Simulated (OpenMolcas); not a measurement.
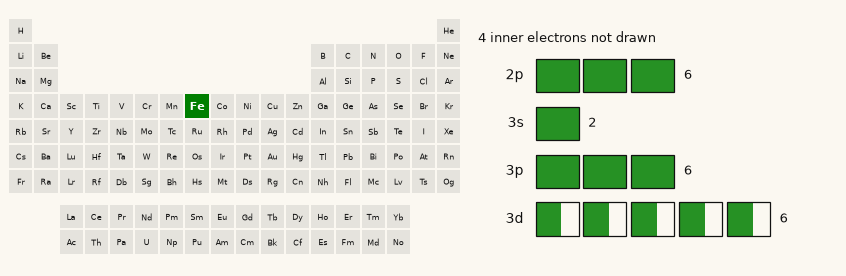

Left, the place of iron in the periodic table; right, the outer shells of the leading configuration of the lowest level: a box for each of the 2l + 1 orbitals, shaded by the share of the shell that is filled, with the electron count at the right.

# Multiconfigurational calculation for Fe²⁺ (part 1 of 2)

System: Fe²⁺, among 6 point charges of −1.5 e at 1.69 Å, tetragonal octahedron (D4h), axial distortion 1.27, whose field is part of the energies.
Method: state-averaged CASSCF, active space 6 electrons in the shell 3d, basis ANO-RCC-VTZP, DKH2 scalar Hamiltonian, spin-orbit coupling by RASSI with atomic mean-field integrals (OpenMolcas).

Input file:
```
&GATEWAY
Coord
1

Fe 0.0 0.0 0.0
Basis=ANO-RCC-VTZP
Group=XYZ
NoMove
AngMom=0.0 0.0 0.0
AMFI
XField
3 Angstrom 0
1.690000 0.000000 0.000000 -1.500000
0.000000 1.690000 0.000000 -1.500000
0.000000 0.000000 2.146300 -1.500000
&SEWARD
&RASSCF
FileOrb=start.orb
Symmetry=1
Spin=5
nActEl=6 0 0
Inactive=3 6
Ras2=5 0
CIRoot=5 5 1
SDav=5
CIMx=300
Iter=120 100
PrWF=0.3
OrbListing=Nothing
MaxOrb=0
SupSym
1
15 4 5 6 7 8 12 13 14 15 16 17 18 19 20 21
0
>>> COPY $Project.JobIph JOB001
&RASSCF
FileOrb=start.orb
Symmetry=1
Spin=3
nActEl=6 0 0
Inactive=3 6
Ras2=5 0
CIRoot=45 45 1
SDav=45
CIMx=300
Iter=120 100
PrWF=0.3
OrbListing=Nothing
MaxOrb=0
SupSym
1
15 4 5 6 7 8 12 13 14 15 16 17 18 19 20 21
0
>>> COPY $Project.JobIph JOB002
&RASSCF
FileOrb=start.orb
Symmetry=1
Spin=1
nActEl=6 0 0
Inactive=3 6
Ras2=5 0
CIRoot=50 50 1
SDav=50
CIMx=300
Iter=120 100
PrWF=0.3
OrbListing=Nothing
MaxOrb=0
SupSym
1
15 4 5 6 7 8 12 13 14 15 16 17 18 19 20 21
0
>>> COPY $Project.JobIph JOB003
&RASSI
NrOfJobIphs=3 5 45 50
1 2 3 4 5
1 2 3 4 5 6 7 8 9 10 11 12 13 14 15 16 17 18 19 20 21 22 23 24 25 26 27
28 29 30 31 32 33 34 35 36 37 38 39 40 41 42 43 44 45
1 2 3 4 5 6 7 8 9 10 11 12 13 14 15 16 17 18 19 20 21 22 23 24 25 26 27
28 29 30 31 32 33 34 35 36 37 38 39 40 41 42 43 44 45 46 47 48 49 50
IphNames
JOB001
JOB002
JOB003
EJob
SpinOrbit
DIPRint=1.0
SOCoupling=1000.0
Subsets=2
Property=9
'ANGMOM' 1 'ANGMOM' 2 'ANGMOM' 3 'MLTPL  1' 1 'MLTPL  1' 2 'MLTPL  1' 3
'AMFI' 1 'AMFI' 2 'AMFI' 3
SOProperty=3
'ANGMOM' 1 'ANGMOM' 2 'ANGMOM' 3
```

The file start.orb holds starting orbitals from an earlier step. A driver script formed the levels outside the program, from RASSI's spin-orbit matrix and the active-space energies, averaged over the components of each term or state.

Launched with:
```bash
OMP_NUM_THREADS=1 MOLCAS_MEM=1689 MOLCAS_PROJECT=a pymolcas a.inp > a.log  # once for each step of the input, in one work folder
```

The program's output (extracts):
```
--- SEWARD ---
Basis set label: FE.ANO-RCC...6S5P3D2F1G.

      Electronic valence basis set:
      ------------------
      Associated Effective Charge  26.000000 au
      Associated Actual Charge     26.000000 au
      Nuclear Model: Point charge

      Shell  nPrim  nBasis  Cartesian Spherical Contaminant
         s      21       6        X
         p      15       5        X
         d      10       3                 X
         f       6       2                 X
         g       4       1                 X
                  Relativistic Douglas-Kroll-Hess integrals:
                    - DKH order of Hamiltonian: 2
                    - DKH order of Properties : 0
                  Atomic mean-field integrals
--- RASSCF ---
Wave function specifications:
      -----------------------------

      Number of closed shell electrons          18
      Number of electrons in active shells       6
      Max number of holes in RAS1 space          0
      Max nr of electrons in RAS3 space          0
      Number of inactive orbitals                9
      Number of active orbitals                  5
      Number of secondary orbitals              45
      Spin quantum number                      2.0
      State symmetry                             1
Orbital specifications:
      -----------------------

      Symmetry species                           1   2
                                                ag  au
      Frozen orbitals                            0   0
      Inactive orbitals                          3   6
      Active orbitals                            5   0
      RAS1 orbitals                              0   0
      RAS2 orbitals                              5   0
      RAS3 orbitals                              0   0
      Secondary orbitals                        22  23
      Deleted orbitals                           0   0
      Number of basis functions                 30  29
      Number of CSFs                             5
      Number of root(s) required                 5
      Iter CI   SX   CI       RASSCF       Energy    max ROT     max BLB   max BLB  Level Ln srch  Step   QN
          iter iter root      energy       change     param      element    value   shift minimum  type update
 Nr of preliminary CI iterations:   1
      Total energies have been shifted. Add                -1000.00 au
        1   1   16    0  -275.73437468    0.00E+00   1.57E-01*   8  16 1  2.07E-01*  0.00   0.00    SX    NO
        2   1   19    0  -275.75942167   -2.50E-02*  1.57E-01*   6  12 2  1.61E-01*  0.00   0.00    SX    NO
        3   1   15    0  -275.72971328    2.97E-02*  1.57E-01*   4  10 2 -1.80E-01*  0.00   0.00    SX    NO
        4   1   19    0  -275.74889678   -1.92E-02*  1.73E-01*   6  12 2  1.93E-01*  0.00   0.00    SX    NO
        5   1   14    0  -275.71073617    3.82E-02*  5.48E-02    6  12 2 -2.17E-01*  0.00   0.42    LS   YES
        6   1   16    0  -275.76540645   -5.47E-02* -7.77E-02    6  12 2 -8.04E-02*  0.00   1.84    QN   YES
        7   1   16    0  -275.78043781   -1.50E-02*  1.71E-02    4  17 1 -8.45E-03*  0.00   0.87    QN   YES
        8   1   15    0  -275.78079081   -3.53E-04*  5.02E-03    4  12 1  3.62E-03*  0.00   0.73    QN   YES
        9   1   14    0  -275.78085468   -6.39E-05* -4.96E-04    6  19 1  3.66E-04*  0.00   1.09    QN   YES
       10   1   11    0  -275.78085530   -6.22E-07* -8.76E-05    6  14 1 -7.67E-05   0.00   0.97    QN   YES
       11   1    9    0  -275.78085532   -1.24E-08*  3.53E-05    4  17 1 -2.33E-05   0.00   0.92    QN   YES
       12   1    6    0  -275.78085532   -1.08E-09  -2.82E-06    6  19 1  2.39E-06   0.00   0.96    QN   YES
      Convergence after 12 iterations
       13   1    6    0  -275.78085532   -1.34E-11  -2.82E-06    6  19 1 -5.98E-07   0.00   0.96    QN   YES
      Natural orbitals and occupation numbers for root  1
      sym 1:   1.000000   1.000000   1.000000   2.000000   1.000000
      Natural orbitals and occupation numbers for root  2
      sym 1:   1.000000   2.000000   1.000000   1.000000   1.000000
      Natural orbitals and occupation numbers for root  3
      sym 1:   1.000000   1.000000   2.000000   1.000000   1.000000
::    RASSCF root number  1 Total energy:  -1275.80253020
::    RASSCF root number  2 Total energy:  -1275.80253020
::    RASSCF root number  3 Total energy:  -1275.78309869
::    RASSCF root number  4 Total energy:  -1275.77805342
::    RASSCF root number  5 Total energy:  -1275.73806408
--- RASSCF ---
Wave function specifications:
      -----------------------------

      Number of closed shell electrons          18
      Number of electrons in active shells       6
      Max number of holes in RAS1 space          0
      Max nr of electrons in RAS3 space          0
      Number of inactive orbitals                9
      Number of active orbitals                  5
      Number of secondary orbitals              45
      Spin quantum number                      1.0
      State symmetry                             1
Orbital specifications:
      -----------------------

      Symmetry species                           1   2
                                                ag  au
      Frozen orbitals                            0   0
      Inactive orbitals                          3   6
      Active orbitals                            5   0
      RAS1 orbitals                              0   0
      RAS2 orbitals                              5   0
      RAS3 orbitals                              0   0
      Secondary orbitals                        22  23
      Deleted orbitals                           0   0
      Number of basis functions                 30  29
      Number of CSFs                            45
      Number of root(s) required                45
      Iter CI   SX   CI       RASSCF       Energy    max ROT     max BLB   max BLB  Level Ln srch  Step   QN
          iter iter root      energy       change     param      element    value   shift minimum  type update
 Nr of preliminary CI iterations:   1
      Total energies have been shifted. Add                -1000.00 au
        1   1   11    0  -275.62644539    0.00E+00  -3.51E-02    5  13 1 -1.81E-02*  0.00   0.00    SX    NO
        2   1   16    0  -275.62599715    4.48E-04* -3.87E-02    4  12 2 -3.38E-02*  0.00   0.00    SX    NO
        3   1   17    0  -275.62542043    5.77E-04* -5.05E-02    4  12 2  4.03E-02*  0.00   0.00    SX    NO
        4   1   16    0  -275.62317894    2.24E-03* -6.08E-02    4  12 2 -5.47E-02*  0.00   0.00    SX    NO
        5   1   19    0  -275.62218136    9.98E-04* -4.52E-02    4  12 2  6.76E-02*  0.00   0.46    SX   YES
        6   1   16    0  -275.62677934   -4.60E-03*  1.04E-02    4  12 2 -1.88E-02*  0.00   0.73    QN   YES
        7   1   15    0  -275.62750132   -7.22E-04*  4.42E-03    4  12 2 -5.01E-03*  0.00   1.38    QN   YES
        8   1   12    0  -275.62755902   -5.77E-05*  3.66E-04    4  12 2  3.60E-04*  0.00   0.92    QN   YES
        9   1    9    0  -275.62755947   -4.51E-07* -3.23E-05    4  12 2  4.94E-05   0.00   0.96    QN   YES
       10   1    6    0  -275.62755948   -4.25E-09   3.60E-06    6  10 2 -1.10E-05   0.00   0.89    QN   YES
      Convergence after 10 iterations
       11   1    6    0  -275.62755948   -2.37E-10   3.60E-06    6  19 1  8.81E-07   0.00   0.89    QN   YES
      Natural orbitals and occupation numbers for root  1
      sym 1:   1.849026   1.870382   1.054987   1.105239   0.120366
      Natural orbitals and occupation numbers for root  2
      sym 1:   1.849026   1.105239   1.054987   1.870382   0.120366
      Natural orbitals and occupation numbers for root  3
      sym 1:   1.159389   1.794763   1.000767   1.794763   0.250318
::    RASSCF root number  1 Total energy:  -1275.71712692
::    RASSCF root number  2 Total energy:  -1275.71712692
::    RASSCF root number  3 Total energy:  -1275.71356814
::    RASSCF root number  4 Total energy:  -1275.70370060
::    RASSCF root number  5 Total energy:  -1275.69934668
::    RASSCF root number  6 Total energy:  -1275.69708782
::    RASSCF root number  7 Total energy:  -1275.69708782
::    RASSCF root number  8 Total energy:  -1275.69421031
::    RASSCF root number  9 Total energy:  -1275.69421031
::    RASSCF root number 10 Total energy:  -1275.69264587
::    RASSCF root number 11 Total energy:  -1275.68110814
::    RASSCF root number 12 Total energy:  -1275.68110814
::    RASSCF root number 13 Total energy:  -1275.67924071
::    RASSCF root number 14 Total energy:  -1275.67296410
::    RASSCF root number 15 Total energy:  -1275.67206129
::    RASSCF root number 16 Total energy:  -1275.66934437
::    RASSCF root number 17 Total energy:  -1275.66934437
::    RASSCF root number 18 Total energy:  -1275.66924055
::    RASSCF root number 19 Total energy:  -1275.66111865
::    RASSCF root number 20 Total energy:  -1275.66111865
::    RASSCF root number 21 Total energy:  -1275.65646770
::    RASSCF root number 22 Total energy:  -1275.65606986
::    RASSCF root number 23 Total energy:  -1275.65606986
::    RASSCF root number 24 Total energy:  -1275.65533108
::    RASSCF root number 25 Total energy:  -1275.64298078
::    RASSCF root number 26 Total energy:  -1275.64023343
::    RASSCF root number 27 Total energy:  -1275.63294695
::    RASSCF root number 28 Total energy:  -1275.63075719
::    RASSCF root number 29 Total energy:  -1275.62699458
::    RASSCF root number 30 Total energy:  -1275.62699458
--- RASSCF ---
Wave function specifications:
      -----------------------------

      Number of closed shell electrons          18
      Number of electrons in active shells       6
      Max number of holes in RAS1 space          0
      Max nr of electrons in RAS3 space          0
      Number of inactive orbitals                9
      Number of active orbitals                  5
      Number of secondary orbitals              45
      Spin quantum number                      0.0
      State symmetry                             1
Orbital specifications:
      -----------------------

      Symmetry species                           1   2
                                                ag  au
      Frozen orbitals                            0   0
      Inactive orbitals                          3   6
      Active orbitals                            5   0
      RAS1 orbitals                              0   0
      RAS2 orbitals                              5   0
      RAS3 orbitals                              0   0
      Secondary orbitals                        22  23
      Deleted orbitals                           0   0
      Number of basis functions                 30  29
      Number of CSFs                            50
      Number of root(s) required                50
      Iter CI   SX   CI       RASSCF       Energy    max ROT     max BLB   max BLB  Level Ln srch  Step   QN
          iter iter root      energy       change     param      element    value   shift minimum  type update
 Nr of preliminary CI iterations:   1
      Total energies have been shifted. Add                -1000.00 au
        1   1   11    0  -275.55147979    0.00E+00  -1.53E-02    6  14 1 -9.20E-03*  0.00   0.00    SX    NO
        2   1   16    0  -275.55140669    7.31E-05* -1.69E-02    4  12 2 -1.70E-02*  0.00   0.00    SX    NO
        3   1   17    0  -275.55121939    1.87E-04* -2.18E-02    4  12 2  2.04E-02*  0.00   0.00    SX    NO
        4   1   16    0  -275.55076036    4.59E-04*  2.72E-02    4  12 2 -2.73E-02*  0.00   0.00    SX    NO
        5   1   17    0  -275.55030140    4.59E-04* -2.23E-02    4  12 2  3.46E-02*  0.00   0.45    SX   YES
        6   1   16    0  -275.55143070   -1.13E-03* -6.45E-03    4  12 2 -1.50E-02*  0.00   0.68    QN   YES
        7   1   14    0  -275.55176469   -3.34E-04* -1.40E-03    4  12 2 -1.71E-03*  0.00   1.17    QN   YES
        8   1   11    0  -275.55177183   -7.13E-06* -1.55E-04    5  18 1 -1.06E-04*  0.00   0.93    QN   YES
        9   1    8    0  -275.55177189   -6.62E-08* -1.53E-05    4  12 2  3.87E-05   0.00   0.90    QN   YES
       10   1    5    0  -275.55177190   -1.73E-09  -1.50E-06    5  13 1  2.85E-06   0.00   0.96    QN   YES
      Convergence after 10 iterations
       11   1    5    0  -275.55177190   -2.05E-11  -1.50E-06    6  19 1  3.38E-07   0.00   0.96    QN   YES
      Natural orbitals and occupation numbers for root  1
      sym 1:   1.920570   1.902830   0.079463   1.920570   0.176566
      Natural orbitals and occupation numbers for root  2
      sym 1:   1.931810   1.886411   1.011012   0.120839   1.049928
      Natural orbitals and occupation numbers for root  3
      sym 1:   1.049928   1.886411   0.120839   1.931810   1.011012
::    RASSCF root number  1 Total energy:  -1275.67952028
::    RASSCF root number  2 Total energy:  -1275.66794541
::    RASSCF root number  3 Total energy:  -1275.66794541
::    RASSCF root number  4 Total energy:  -1275.65837214
::    RASSCF root number  5 Total energy:  -1275.65238391
::    RASSCF root number  6 Total energy:  -1275.64795607
::    RASSCF root number  7 Total energy:  -1275.64742139
::    RASSCF root number  8 Total energy:  -1275.64742139
::    RASSCF root number  9 Total energy:  -1275.64478915
::    RASSCF root number 10 Total energy:  -1275.63626384
::    RASSCF root number 11 Total energy:  -1275.63442460
::    RASSCF root number 12 Total energy:  -1275.63442460
::    RASSCF root number 13 Total energy:  -1275.63175956
::    RASSCF root number 14 Total energy:  -1275.62580636
::    RASSCF root number 15 Total energy:  -1275.61617671
::    RASSCF root number 16 Total energy:  -1275.61613246
::    RASSCF root number 17 Total energy:  -1275.61122980
::    RASSCF root number 18 Total energy:  -1275.61122980
::    RASSCF root number 19 Total energy:  -1275.61030924
::    RASSCF root number 20 Total energy:  -1275.60850088
::    RASSCF root number 21 Total energy:  -1275.60678404
::    RASSCF root number 22 Total energy:  -1275.60678404
::    RASSCF root number 23 Total energy:  -1275.59939780
::    RASSCF root number 24 Total energy:  -1275.58768769
::    RASSCF root number 25 Total energy:  -1275.58768769
::    RASSCF root number 26 Total energy:  -1275.58726323
::    RASSCF root number 27 Total energy:  -1275.58237748
::    RASSCF root number 28 Total energy:  -1275.56763753
::    RASSCF root number 29 Total energy:  -1275.56763753
::    RASSCF root number 30 Total energy:  -1275.55688464
```

(Continued in part 2.) Outcome of the run: converged.

Time and hardware: the OpenMolcas run behind this took 22 s (wall time) on one thread of Arm Neoverse V2. The host was shared with other jobs, which can slow a run.
